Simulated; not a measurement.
# Heat capacity of YSb from its phonons

YSb (space group Fm3̄m, No. 225), with a = 6.117 Å. The phonons behind the curve were computed with PBEsol by linear response on a 3 × 3 × 3 mesh of wavevectors (a plane-wave cutoff of 420 eV and 12 × 12 × 12 k-points), at the computed lattice constants.

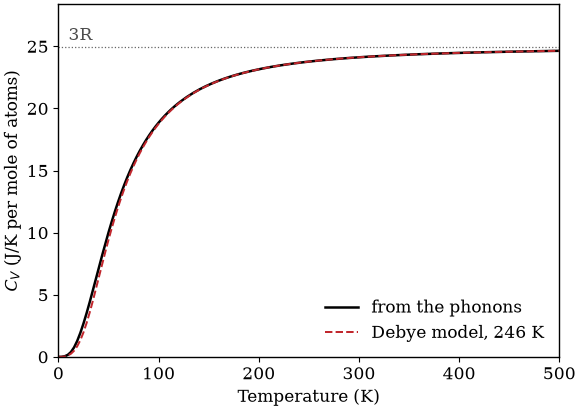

At 300 K the heat capacity is 24.1 J/K per mole of atoms, 97 % of the classical 3R = 24.9. Half of 3R is reached at 59 K and 90 % at 167 K. The highest phonon frequency is 185 cm⁻¹, which corresponds to 266 K: far below that temperature the stiffest modes are hardly excited. The dashed line is a Debye model with 246 K, taken from the second moment of the spectrum. It departs most near 34 K, where it is 0.8 J/K lower than the sum over the computed modes. All of this is harmonic, at constant volume.

Measured cost: 3.6 min on 2 threads of Intel Xeon Platinum 8488C (Sapphire Rapids), shared host (DFPT phonons, PBEsol, YSb, 2 atoms, k-mesh 12×12×12, cutoff 420 eV, q-mesh 3×3×3).
